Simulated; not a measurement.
**Run report: CH₆BO (charge +1), single-point calculation**

CH₆BO, charge +1, SMILES BC[OH2+], computed with RKS r2SCAN-D4/def2-TZVPP.

The geometry is a minimum found at another level. The geometry comes from this level: PBE0-D4/def2-TZVP.

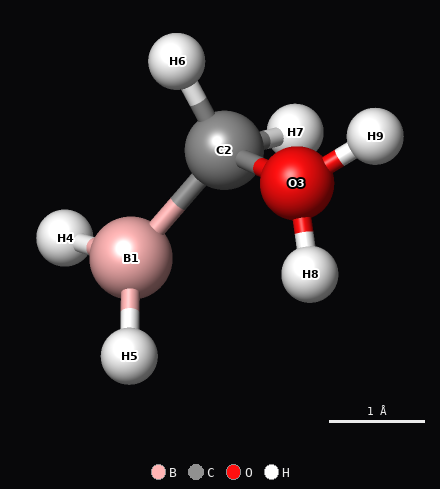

The structure as given in the input (ball-and-stick view, seen at a tilt; atoms are numbered from 1 in the order of the input). Bond lengths as drawn: B–C 1.55 Å, B–H 1.19 Å, C–H 1.09 Å, C–O 1.52 Å and H–O 0.97 Å.

The input
```yaml
crystal:
  periodic: [false, false, false]
  atoms:
    - {symbol: B, position_ang: [-1.104356, 0.225048, -0.662679]}
    - {symbol: C, position_ang: [0.350438, 0.409277, -0.147972]}
    - {symbol: O, position_ang: [0.650617, -0.519794, 1.019419]}
    - {symbol: H, position_ang: [-1.456770, 0.958757, -1.525753]}
    - {symbol: H, position_ang: [-1.805018, -0.632989, -0.219235]}
    - {symbol: H, position_ang: [0.542147, 1.403337, 0.261051]}
    - {symbol: H, position_ang: [1.089412, 0.190532, -0.924842]}
    - {symbol: H, position_ang: [0.142267, -1.349411, 0.995462]}
    - {symbol: H, position_ang: [1.591264, -0.684757, 1.204547]}
basis:
  gaussian: {orbitals: def2-TZVPP}
total_charge: 1
hamiltonian: {xc: r2scan, dispersion: d4}
```

Launched with:
```bash
dft run in.yaml --threads 2 --pin off --events-out ev --progress --plain --max-ram 4352MiB
```

The program's output
```
Functional definition: r2SCAN
  name "r2SCAN"
  cite "Furness, Kaplan, Ning, Perdew & Sun, J. Phys. Chem. Lett. 11, 8208 (2020) doi:10.1021/acs.jpclett.0c02405"
  cite "Furness, Kaplan, Ning, Perdew & Sun, J. Phys. Chem. Lett. 11, 9248 (2020) doi:10.1021/acs.jpclett.0c03077"
  parent r2scan
  parameter k0 = 0.174
  parameter k1 = 0.065
  parameter a1 = 4.9479
  exchange = r2scan_x(k0 = k0, k1 = k1, a1 = a1)
  correlation = r2scan_c
854 factors; their error is unknown
mean field evaluation 1: about -3836.1752 eV, gradient 8.1e1 eV
mean field evaluation 2: about -3824.6393 eV, gradient 1.1e2 eV
mean field evaluation 4: about -3848.3195 eV, gradient 6.9e0 eV
mean field evaluation 8: about -3848.4192 eV, gradient 6.4e-2 eV
mean field evaluation 16: about -3848.3982 eV, gradient 3.1e-5 eV
mean field -3848.39821283 eV, -141.4260257836 hartree, gradient 3.1e-5 eV, S^2 0.000000; 0 other end points of the search recorded, 0 dependent functions left out
reference -3848.39822397 eV, -141.4260261927 hartree; 12, 12 occupied and 165, 165 virtual orbitals, 854 factors
Total energy: -3848.41743906 eV, -141.4267323344 hartree
```

Key numbers

```json
{"quantity": "outcome", "value": "converged"}
{"quantity": "total energy", "value": "−3848.4174 eV"}
{"quantity": "mean-field energy", "value": "−3848.3982 eV"}
{"quantity": "dispersion energy", "value": "−0.0192 eV"}
{"quantity": "SCF solution under orbital rotations", "value": "stable"}
{"quantity": "hardware", "value": "2 threads of Arm Neoverse V2, 23 GiB of memory available, shared host"}
{"quantity": "wall time", "value": "3.7 s (CPU time 6 s)"}
{"quantity": "peak memory", "value": "0.17 GiB"}
```
